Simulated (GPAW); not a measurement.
## Monolayer GaS, strain -1 %: surface electronic structure

Aim: the bands that angle-resolved photoemission would see on monolayer GaS, strain -1 %, and the vacuum level.

Main program and level: GPAW 26.7.0; DFT, PBEsol, PAW datasets of GPAW, plane waves, scalar-relativistic.

### Step 1. The structure

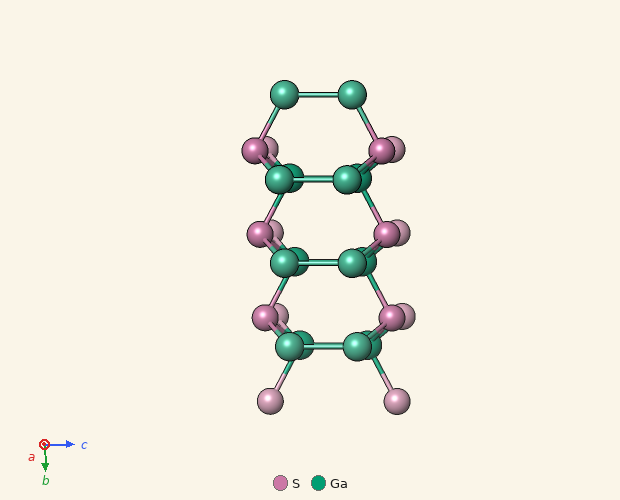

Start, viewed from the side, with the c axis across the page; sulfur pink, gallium teal. 1×3×1 cells are drawn. Some periodic images of atoms are drawn too.

The cell holds 4 atoms: 2 S and 2 Ga. Its edges and angles: a = 3.549 Å, b = 3.549 Å, c = 19.650 Å, α = 90.0°, β = 90.0°, γ = 120.0°. It derives from GaS. How the cell was made: sheets cut from a layered crystal; 1 sheet; biaxial strain (%): -1. Regions: L1, 1 atom (1 S); L2, 1 atom (1 Ga); L3, 1 atom (1 Ga); rest, 1 atom (1 S). Vacuum lies along c.

Coordinates:

```xyz
4
Lattice="3.5492 0.0000 0.0000 -1.7746 3.0737 0.0000 0.0000 0.0000 19.6500" Properties=species:S:1:pos:R:3
S     1.7746    1.0246   12.1500
Ga    0.0000    2.0491   11.0650
Ga    0.0000    2.0491    8.5850
S     1.7746    1.0246    7.5000
```

### Step 2. Relaxation

The cut or typed positions aren't at rest, and spectra shift with geometry, so the relaxation comes first.

run.py

```python
import json
import numpy as np
from ase import Atoms
from ase.parallel import paropen
from gpaw import GPAW, PW, FermiDirac, Mixer, MixerDif, setup_paths
from ase.constraints import FixAtoms
from ase.optimize import BFGS

setup_paths.insert(0, '.')
atoms = Atoms(['S', 'Ga', 'Ga', 'S'],
              cell=[[3.54915, 0.0, 0.0], [-1.774575, 3.073654, 0.0], [0.0, 0.0, 19.65]],
              scaled_positions=[[0.666667, 0.333333, 0.618321], [0.333333, 0.666667, 0.563104], [0.333333, 0.666667, 0.436896], [0.666667, 0.333333, 0.381679]],
              pbc=(True, True, True))
params = dict(mode=PW(420),
              xc='PBEsol',
              kpts={'size': (6, 6, 1), 'gamma': True},
              occupations=FermiDirac(0.02),
              nbands=-8,
              maxiter=200,
              txt='gs.txt',
              mixer=Mixer(0.05, 8, 80))
atoms.calc = calc = GPAW(**params)
opt = BFGS(atoms, trajectory='relax.traj', logfile='relax.log')
done = opt.run(fmax=0.03, steps=45)
atoms.get_potential_energy()
ef = calc.get_fermi_level()
nk, ns = len(calc.get_ibz_k_points()), calc.get_number_of_spins()
out = dict(free=atoms.get_potential_energy(force_consistent=True), ef=ef, nel=calc.get_number_of_electrons(), cell=atoms.cell[:], frac=atoms.get_scaled_positions(wrap=False),
           eig=[[calc.get_eigenvalues(k, s) for k in range(nk)] for s in range(ns)], forces=atoms.get_forces(apply_constraint=False), done=bool(done))
out['v'] = calc.get_electrostatic_potential().mean(axis=(0, 1))
with paropen('out.json', 'w') as f:
    json.dump(out, f, default=lambda a: a.tolist())
```

Run with:

```bash
gpaw-setup -f PBEsol S > setup.log
gpaw-setup -f PBEsol Ga > setup.log
OMP_NUM_THREADS=1 mpirun -n 2 gpaw python run.py > run.log
```

Numbers of over 12 decimals in the logs are rounded to 6 here.

The log of the run:

```text
__  _  _
 | _ |_)|_||  |
 |__||  | ||/\| - 26.7.0

units:  Angstrom and eV
cores:  2
OpenMP: True

Versions:

Paths:
        _gpaw.cpython-312-x86_64-linux-gnu.so

Git-hashes:

OMP_NUM_THREADS: 1

Environment variables:
  GPAW_CPUPY:          False
  GPAW_DEBUG:          False
  GPAW_MPI_BACKEND:    cgpaw
  GPAW_MPI_OPTIONS:    None
  GPAW_NO_C_EXTENSION: False
  GPAW_NO_GPU_MPI:     False
  GPAW_TRACE:          False
  GPAW_USE_GPUS:       False

Input parameters:
  mode=PW(ecut=420.0),
  kpts=MonkhorstPack(size=(6, 6, 1), gamma=True),
  maxiter=200,
  mixer=Pulay(name='pulay', nmaxold=8, beta=0.05, weight=80, sigma=0.015, g_ss=None),
  nbands=-8,
  occupations=Occupations(name='fermi-dirac', width=0.02, fixmagmom=False),
  xc=XC(name='PBEsol')

Diagonalizing LCAO Hamiltonian
Converting LCAO to pw mode

           S
        Ga

        Ga

           S

Atoms  # Å, Bohr magnetons
|   | symbol |         x |        y |         z |    initial magnetic moments |
|---|--------|-----------|----------|-----------|-----------------------------|
| 0 |      S |  1.774577 | 1.024550 | 12.150008 | ( 0.0000,  0.0000,  0.0000) |
| 1 |     Ga | -0.000002 | 2.049104 | 11.064994 | ( 0.0000,  0.0000,  0.0000) |
| 2 |     Ga | -0.000002 | 2.049104 |  8.585006 | ( 0.0000,  0.0000,  0.0000) |
| 3 |      S |  1.774577 | 1.024550 |  7.499992 | ( 0.0000,  0.0000,  0.0000) |

Unit cell  # Å
| periodic |         x |        y |         z |   lengths |     angles |
|----------|-----------|----------|-----------|-----------|------------|
|      yes |  3.549150 | 0.000000 |  0.000000 |  3.549150 |  90.000000 |
|      yes | -1.774575 | 3.073654 |  0.000000 |  3.549150 |  90.000000 |
|      yes |  0.000000 | 0.000000 | 19.650000 | 19.650000 | 120.000000 |

Number of symmetries: 2
Symmetry operations  # r_c * U_cc + t_c -> r_c
|   | kind |            matrix            |
|---|------|------------------------------|
| 0 |  E   |  1, 0, 0,  0, 1, 0,  0, 0, 1 |
| 1 |  σ   |  1, 0, 0,  0, 1, 0,  0, 0,-1 |

BZ-sampling:
  Number of BZ points: 36
  Number of IBZ points: 20

  Monkhorst-Pack size: [6, 6, 1]
  Monkhorst-Pack shift: [0.083333, 0.083333, 0.0]

K-points  # in reciprocal-cell coordinates
|     |                                coordinates |     weight |
|-----|--------------------------------------------|------------|
|   0 | (  0.00000000,   0.00000000,   0.00000000) | 0.02777778 |
|   1 | (  0.00000000,   0.16666667,   0.00000000) | 0.05555556 |
|   2 | (  0.00000000,   0.33333333,   0.00000000) | 0.05555556 |
|   3 | (  0.00000000,   0.50000000,   0.00000000) | 0.02777778 |
|   4 | (  0.16666667,  -0.33333333,   0.00000000) | 0.05555556 |
|   5 | (  0.16666667,  -0.16666667,   0.00000000) | 0.05555556 |
|   6 | (  0.16666667,   0.00000000,   0.00000000) | 0.05555556 |
|   7 | (  0.16666667,   0.16666667,   0.00000000) | 0.05555556 |
|   8 | (  0.16666667,   0.33333333,   0.00000000) | 0.05555556 |
|   9 | (  0.16666667,   0.50000000,   0.00000000) | 0.05555556 |
| ... |                                            |            |
|  19 | (  0.50000000,   0.50000000,   0.00000000) | 0.02777778 |

Plane wave coefficients: 4224
Cutoff: 420.0 eV

Spin-components: 1 (collinear spins)
Bands:           17
Projectors:      20
Spin-degeneracy: 2
Datatype:        complex128

  Storage: CPU
  Wave functions: 22_581_440 bytes (11_290_720 per core)
  Projectors: 30_551_360 bytes (15_275_680 per core)

Parallelization:
  kpt:    2
  domain: 1
  band:   1

Density:
  Valence electrons: 18.0
  Components: 1
  Grid points: [18 18 96]
  Charge: 0.0  # |e|

Potential:
  Grid points: [18 18 96]

species:
  S:
    name:    Sulfur
    Z:       16.0
    valence: 6
    core:    10
    charge:  0.0  # [|e|]
    compensation charges:
      type: gauss
      rc: 0.24  # [Å]
      lmax: 2
    cutoffs:
      filter: 1.77  # [Å]
      core: 1.66  # [Å]
    projectors
    | kind |    occ | energy [eV] | rcut [Å] |
    |------|--------|-------------|----------|
    |   3s |  2.000 |     -17.192 |    0.974 |
    |   3p |  4.000 |      -6.978 |    0.979 |
    |    s |        |      10.020 |    0.974 |
    |    p |        |      20.234 |    0.979 |
    |    d |        |       0.000 |    0.900 |

    Using partial waves for S as LCAO basis

  Ga:
    name:    Gallium
    Z:       31.0
    valence: 3
    core:    28
    charge:  0.0  # [|e|]
    compensation charges:
      type: gauss
      rc: 0.37  # [Å]
      lmax: 2
    cutoffs:
      filter: 2.06  # [Å]
      core: 4.17  # [Å]
    projectors
    | kind |    occ | energy [eV] | rcut [Å] |
    |------|--------|-------------|----------|
    |   4s |  2.000 |      -8.959 |    1.164 |
    |   4p |  1.000 |      -2.572 |    1.164 |
    |    s |        |      18.252 |    1.164 |
    |    p |        |      24.640 |    1.164 |
    |    d |        |       0.000 |    1.164 |

    Using partial waves for Ga as LCAO basis

Reference energy: -127369.269447  # eV

eigensolver:
  PPCG
  Converge bands: occupied
  niter=2

density mixing:
  Pulay-Mixer
  Linear mixing parameters: 0.05
  Old densities: 8
  Fourier metric: weight=80, sigma=0.015

occupation numbers:
  Fermi-Dirac:
    width: 0.0200  # eV

poisson solver:
  ecut: 3360.0  # eV

xc functional:
  name: PBEsol with 2 nearest neighbor stencil

Initialization done in: 3.145 s

convergence criteria:
- Maximum [total energy] change in last 3 cyles: 0.0005 eV / valence electron
- Maximum integral of absolute [dens]ity change: 0.0001 electrons / valence electron
- Maximum integral of absolute [eigenst]ate change: 4e-08 eV^2 / valence electron
maximum number of iterations: 200

SCF iterations
|iter     |     time |      energy | eigst |  dens |
|---------|----------|-------------|-------|-------|
|iter:   1|          |  -18.247199 | -0.19 |       |
|iter:   2|          |  -18.200670 | -1.68 | -0.93 |
|iter:   3|          |  -17.971181 | -2.07 | -0.97 |
|iter:   4|          |  -17.946935 | -2.76 | -1.22 |
|iter:   5|          |  -17.926732 | -2.48 | -1.33 |
|iter:   6|          |  -17.934805 | -2.97 | -1.64 |
|iter:   7|          |  -17.921676 | -3.02 | -1.84 |
|iter:   8|          |  -17.921715 | -4.64 | -2.61 |
|iter:   9|          |  -17.921615c| -4.87 | -2.73 |
|iter:  10|          |  -17.921626c| -5.87 | -3.42 |
|iter:  11|          |  -17.921614c| -5.94 | -3.27 |
|iter:  12|          |  -17.921614c| -7.40c| -4.02c|

Converged in 12 steps
SCF loop duration: 13.160 s (1.097 s/step)
Energy contributions relative to reference atoms: (reference = -127369.269447)

Energy contributions:
  Kinetic:          42.602545
  Coulomb:         -38.287773
  Zero:              0.117528
  External:          0.000000
  Xc:              -22.353914
  Entropy:          -0.000000
  Spinorbit:         0.000000
  ----------------------------
  Free energy:     -17.921614
  Extrapolated:    -17.921614

dipole moment: (-0.768476, 0.443620, -0.000285)  # |e|*Ang

Fermi level: -1.095
Eigenvalues  # (at kpt = [0.000, 0.000, 0.000])
| band index |      eig [eV] | occ [0-2] |
|------------|---------------|-----------|
|          0 |       -15.823 |     2.000 |
|          1 |       -15.637 |     2.000 |
|          2 |        -8.296 |     2.000 |
|          3 |        -5.707 |     2.000 |
|          4 |        -3.073 |     2.000 |
|          5 |        -3.072 |     2.000 |
|          6 |        -2.984 |     2.000 |
|          7 |        -2.984 |     2.000 |
|          8 |        -2.390 |     2.000 |
|          9 |         0.477 |     0.000 |
|         10 |         1.464 |     0.000 |
|         11 |         3.252 |     0.000 |
|         12 |         3.252 |     0.000 |
|         13 |         3.604 |     0.000 |
|         14 |         3.621 |     0.000 |
|         15 |         4.349 |     0.000 |
|         16 |         4.349 |     0.000 |

Gap: 2.497 eV
Transition (v -> c):
  (s=0, k=5, n=8, [0.17, -0.17, 0.00]) -> (s=0, k=19, n=9, [0.50, 0.50, 0.00])
Direct/indirect transitions are different
Direct gap: 2.867 eV
Transition at: (s=0, k=0, n=8, [0.00, 0.00, 0.00])

Forces  # eV/Ang
|        x |        y |        z |
|----------|----------|----------|
| -0.00002 |  0.00001 |  0.34801 |  # S    0
|  0.00003 | -0.00002 | -0.55752 |  # Ga   1
|  0.00003 | -0.00002 |  0.55752 |  # Ga   2
| -0.00002 |  0.00001 | -0.34801 |  # S    3

Force computation time: 0.119  # s

           S
        Ga

        Ga

           S

Atoms  # Å, Bohr magnetons
|   | symbol |         x |        y |         z |    initial magnetic moments |
|---|--------|-----------|----------|-----------|-----------------------------|
| 0 |      S |  1.774577 | 1.024550 | 12.154979 | ( 0.0000,  0.0000,  0.0000) |
| 1 |     Ga | -0.000001 | 2.049103 | 11.057029 | ( 0.0000,  0.0000,  0.0000) |
| 2 |     Ga | -0.000001 | 2.049103 |  8.592971 | ( 0.0000,  0.0000,  0.0000) |
| 3 |      S |  1.774577 | 1.024550 |  7.495021 | ( 0.0000,  0.0000,  0.0000) |

Unit cell  # Å
| periodic |         x |        y |         z |   lengths |     angles |
|----------|-----------|----------|-----------|-----------|------------|
|      yes |  3.549150 | 0.000000 |  0.000000 |  3.549150 |  90.000000 |
|      yes | -1.774575 | 3.073654 |  0.000000 |  3.549150 |  90.000000 |
|      yes |  0.000000 | 0.000000 | 19.650000 | 19.650000 | 120.000000 |

Initialization done in: 0.297 s

convergence criteria:
- Maximum [total energy] change in last 3 cyles: 0.0005 eV / valence electron
- Maximum integral of absolute [dens]ity change: 0.0001 electrons / valence electron
- Maximum integral of absolute [eigenst]ate change: 4e-08 eV^2 / valence electron
maximum number of iterations: 200

SCF iterations
|iter     |     time |      energy | eigst |  dens |
|---------|----------|-------------|-------|-------|
|iter:   1|          |  -17.933597 | -3.32 |       |
|iter:   2|          |  -17.933262 | -4.98 | -2.42 |
|iter:   3|          |  -17.931674c| -3.87 | -2.47 |
|iter:   4|          |  -17.931667c| -5.50 | -2.87 |
|iter:   5|          |  -17.931532c| -5.26 | -2.90 |
|iter:   6|          |  -17.931530c| -6.78 | -3.07 |
|iter:   7|          |  -17.931528c| -7.73c| -3.07 |
|iter:   8|          |  -17.931481c| -5.04 | -3.09 |
|iter:   9|          |  -17.931479c| -6.19 | -3.44 |
|iter:  10|          |  -17.931475c| -6.61 | -3.56 |
|iter:  11|          |  -17.931475c| -7.96c| -4.51c|

Converged in 11 steps
SCF loop duration: 11.816 s (1.074 s/step)
Energy contributions relative to reference atoms: (reference = -127369.269447)

Energy contributions:
  Kinetic:          41.739422
  Coulomb:         -37.575626
  Zero:              0.116880
  External:          0.000000
  Xc:              -22.212150
  Entropy:          -0.000000
  Spinorbit:         0.000000
  ----------------------------
  Free energy:     -17.931475
  Extrapolated:    -17.931475

dipole moment: (-0.764012, 0.441073, -0.000139)  # |e|*Ang

Fermi level: -1.095
Eigenvalues  # (at kpt = [0.000, 0.000, 0.000])
| band index |      eig [eV] | occ [0-2] |
|------------|---------------|-----------|
|          0 |       -15.794 |     2.000 |
|          1 |       -15.605 |     2.000 |
|          2 |        -8.354 |     2.000 |
|          3 |        -5.719 |     2.000 |
|          4 |        -3.040 |     2.000 |
|          5 |        -3.040 |     2.000 |
|          6 |        -2.950 |     2.000 |
|          7 |        -2.950 |     2.000 |
|          8 |        -2.433 |     2.000 |
|          9 |         0.485 |     0.000 |
|         10 |         1.487 |     0.000 |
|         11 |         3.248 |     0.000 |
|         12 |         3.248 |     0.000 |
|         13 |         3.607 |     0.000 |
|         14 |         3.631 |     0.000 |
|         15 |         4.384 |     0.000 |
|         16 |         4.384 |     0.000 |

Gap: 2.523 eV
Transition (v -> c):
  (s=0, k=5, n=8, [0.17, -0.17, 0.00]) -> (s=0, k=19, n=9, [0.50, 0.50, 0.00])
Direct/indirect transitions are different
Direct gap: 2.917 eV
Transition at: (s=0, k=0, n=8, [0.00, 0.00, 0.00])

Forces  # eV/Ang
|        x |        y |        z |
|----------|----------|----------|
| -0.00002 |  0.00002 |  0.21927 |  # S    0
|  0.00002 | -0.00002 | -0.33529 |  # Ga   1
|  0.00002 | -0.00002 |  0.33529 |  # Ga   2
| -0.00002 |  0.00002 | -0.21927 |  # S    3

Force computation time: 0.116  # s

           S
        Ga

        Ga

           S

Atoms  # Å, Bohr magnetons
|   | symbol |         x |        y |         z |    initial magnetic moments |
|---|--------|-----------|----------|-----------|-----------------------------|
| 0 |      S |  1.774576 | 1.024551 | 12.163005 | ( 0.0000,  0.0000,  0.0000) |
| 1 |     Ga | -0.000001 | 2.049103 | 11.044756 | ( 0.0000,  0.0000,  0.0000) |
| 2 |     Ga | -0.000001 | 2.049103 |  8.605244 | ( 0.0000,  0.0000,  0.0000) |
| 3 |      S |  1.774576 | 1.024551 |  7.486995 | ( 0.0000,  0.0000,  0.0000) |

Unit cell  # Å
| periodic |         x |        y |         z |   lengths |     angles |
|----------|-----------|----------|-----------|-----------|------------|
|      yes |  3.549150 | 0.000000 |  0.000000 |  3.549150 |  90.000000 |
|      yes | -1.774575 | 3.073654 |  0.000000 |  3.549150 |  90.000000 |
|      yes |  0.000000 | 0.000000 | 19.650000 | 19.650000 | 120.000000 |

Initialization done in: 0.276 s

convergence criteria:
- Maximum [total energy] change in last 3 cyles: 0.0005 eV / valence electron
- Maximum integral of absolute [dens]ity change: 0.0001 electrons / valence electron
- Maximum integral of absolute [eigenst]ate change: 4e-08 eV^2 / valence electron
maximum number of iterations: 200

SCF iterations
|iter     |     time |      energy | eigst |  dens |
|---------|----------|-------------|-------|-------|
|iter:   1|          |  -17.942788 | -2.93 |       |
|iter:   2|          |  -17.941884 | -4.59 | -2.22 |
|iter:   3|          |  -17.937834c| -3.51 | -2.26 |
|iter:   4|          |  -17.937772c| -5.23 | -2.66 |
|iter:   5|          |  -17.937308c| -4.70 | -2.72 |
|iter:   6|          |  -17.937317c| -6.14 | -2.93 |
|iter:   7|          |  -17.937199c| -4.91 | -2.91 |
|iter:   8|          |  -17.937198c| -6.12 | -3.54 |
|iter:   9|          |  -17.937192c| -6.44 | -3.50 |
|iter:  10|          |  -17.937191c| -7.13 | -4.07c|
|iter:  11|          |  -17.937191c| -7.83c| -4.45c|

Converged in 11 steps
SCF loop duration: 11.649 s (1.059 s/step)
Energy contributions relative to reference atoms: (reference = -127369.269447)

Energy contributions:
  Kinetic:          40.471573
  Coulomb:         -36.535887
  Zero:              0.120320
  External:          0.000000
  Xc:              -21.993198
  Entropy:          -0.000000
  Spinorbit:         0.000000
  ----------------------------
  Free energy:     -17.937191
  Extrapolated:    -17.937191

dipole moment: (-0.757341, 0.437228, -0.000115)  # |e|*Ang

Fermi level: -1.095
Eigenvalues  # (at kpt = [0.000, 0.000, 0.000])
| band index |      eig [eV] | occ [0-2] |
|------------|---------------|-----------|
|          0 |       -15.747 |     2.000 |
|          1 |       -15.554 |     2.000 |
|          2 |        -8.445 |     2.000 |
|          3 |        -5.736 |     2.000 |
|          4 |        -2.989 |     2.000 |
|          5 |        -2.989 |     2.000 |
|          6 |        -2.898 |     2.000 |
|          7 |        -2.898 |     2.000 |
|          8 |        -2.498 |     2.000 |
|          9 |         0.496 |     0.000 |
|         10 |         1.524 |     0.000 |
|         11 |         3.239 |     0.000 |
|         12 |         3.239 |     0.000 |
|         13 |         3.612 |     0.000 |
|         14 |         3.648 |     0.000 |
|         15 |         4.438 |     0.000 |
|         16 |         4.438 |     0.000 |

Gap: 2.559 eV
Transition (v -> c):
  (s=0, k=5, n=8, [0.17, -0.17, 0.00]) -> (s=0, k=19, n=9, [0.50, 0.50, 0.00])
Direct/indirect transitions are different
Direct gap: 2.994 eV
Transition at: (s=0, k=0, n=8, [0.00, 0.00, 0.00])

Forces  # eV/Ang
|        x |        y |        z |
|----------|----------|----------|
| -0.00001 |  0.00000 |  0.02058 |  # S    0
|  0.00001 | -0.00000 |  0.02143 |  # Ga   1
|  0.00001 | -0.00000 | -0.02143 |  # Ga   2
| -0.00001 |  0.00000 | -0.02058 |  # S    3

Force computation time: 0.130  # s
```

Elapsed: 43 s, on 2 MPI ranks of Intel Xeon at 2.80GHz (Skylake/Cascade Lake), shared host; 84 s of CPU time.

Relaxation path:

| step | energy less that of the first step (eV) | largest force (eV/Å) |
| --- | --- | --- |
| 1 | 0.0000 | 0.5575 |
| 2 | -0.0099 | 0.3353 |
| 3 | -0.0156 | 0.0214 |

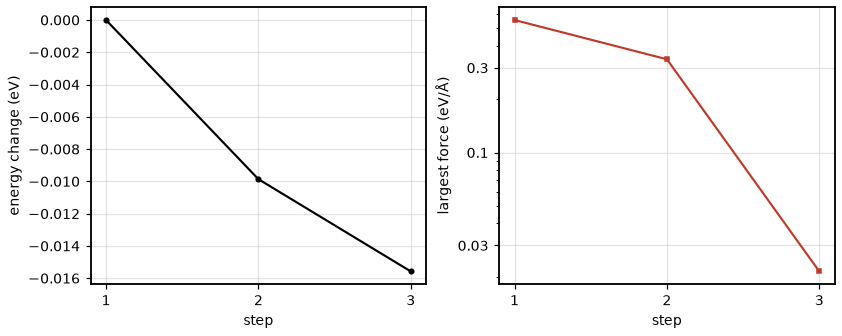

Energy and largest force along the relaxation.

The atoms that moved most (Å):

| atom | dx | dy | dz | length |
| --- | --- | --- | --- | --- |
| Ga2 | 0.000 | 0.000 | -0.020 | 0.020 |
| Ga3 | 0.000 | 0.000 | 0.020 | 0.020 |
| S1 | 0.000 | 0.000 | 0.013 | 0.013 |
| S4 | 0.000 | 0.000 | -0.013 | 0.013 |

Final coordinates:

```cif
data_structure
_symmetry_space_group_name_H-M 'P 1'
_symmetry_Int_Tables_number 1
_cell_length_a 3.5492
_cell_length_b 3.5491
_cell_length_c 19.6500
_cell_angle_alpha 90.000
_cell_angle_beta 90.000
_cell_angle_gamma 120.000
_cell_volume 214.36
loop_
_atom_site_label
_atom_site_type_symbol
_atom_site_fract_x
_atom_site_fract_y
_atom_site_fract_z
_atom_site_occupancy
S1 S 0.66667 0.33333 0.61898 1
Ga2 Ga 0.33333 0.66667 0.56207 1
Ga3 Ga 0.33333 0.66667 0.43793 1
S4 S 0.66667 0.33333 0.38102 1
```

A gap read on the k-mesh alone can miss the band edges.

This step gave:

```
free energy                                                         : -17.94 eV
Fermi energy                                                        : -1.095 eV
gap on the k-mesh                                                   : 2.559 eV
ionisation potential, upper face                                    : 6.376 eV
upper vacuum level less the lowest empty level (Kohn–Sham affinity) : 3.817 eV
ionisation potential, lower face                                    : 6.376 eV
```

The relaxation ends 3.9 meV an atom lower, with a reported largest force of 0.021 eV/Å.

(Continued in part 2 of 2.)

[Logs are printed without paths, hosts, clocks, repeated set-up lines and the standing remarks that a program may print on its own settings, such as how far it seeks lower states.]

[Hosts, paths, dates, database ids (printed as entryN), source tags and the programs' standing remarks are cut or masked in the printed files.]

[Maps of the electrostatic potential energy from the unnamed code leave out the sawtooth potential of an applied field or a dipole correction, so their vacuum need not be flat; work functions include it.]
